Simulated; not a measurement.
# ε₂ of AlP: PBE, PBEsol and LDA compared

AlP (space group F4̄3m, No. 216); a = 5.463 Å. The same cell was run with PBE, PBEsol and LDA on 10 × 10 × 10 k-points with the bands interpolated in between, for independent particles. The plot shows ε₂.

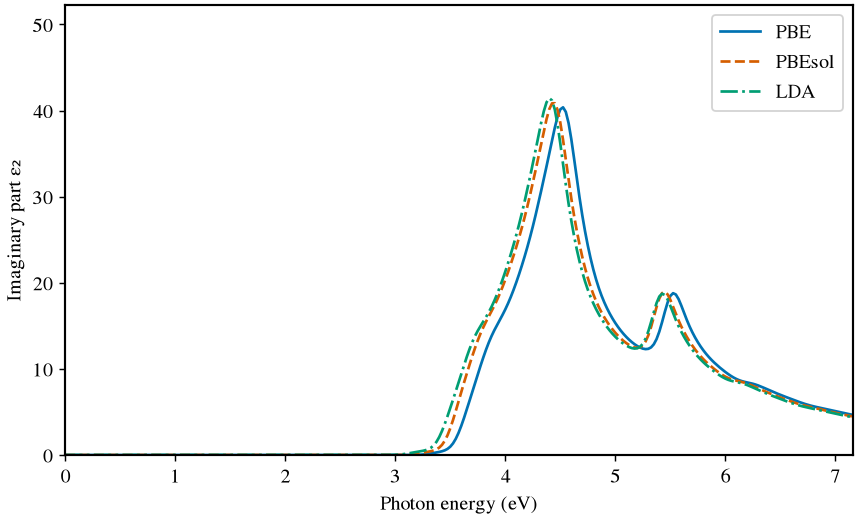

| functional | smallest vertical gap (eV) | ε∞ | one peak of ε₂ (eV) |
| --- | --- | --- | --- |
| PBE | 3.29 | 8.71 | 4.5 |
| PBEsol | 3.18 | 9.02 | 4.4 |
| LDA | 3.09 | 9.13 | 4.4 |

PBE opens the widest vertical gap, 3.29 eV, 0.20 eV more than LDA, and has the lowest ε∞. Moved up by 0.10 eV, the curve of LDA stays within 5 % of the tallest peak from that of PBE. The attraction between electron and hole is left out; it would move strength to lower energies. Local fields are left out. With PBE the smallest gap of all, 1.58 eV, is indirect; the weak absorption that sets in there needs phonons and is missing here. All of these functionals as a rule give too small a gap.

Values given without a source come from calculations.

Wall times of the underlying runs (SCF, optical response and bands, AlP, 2 atoms, k-mesh 7×7×7, cutoff 420 eV, dense mesh 10×10×10), all on 4 threads of AMD EPYC (Zen 3), shared host:

| level | wall time |
| --- | --- |
| PBEsol | 9.1 s |
| LDA | 9 s |
| PBE | 8.8 s |
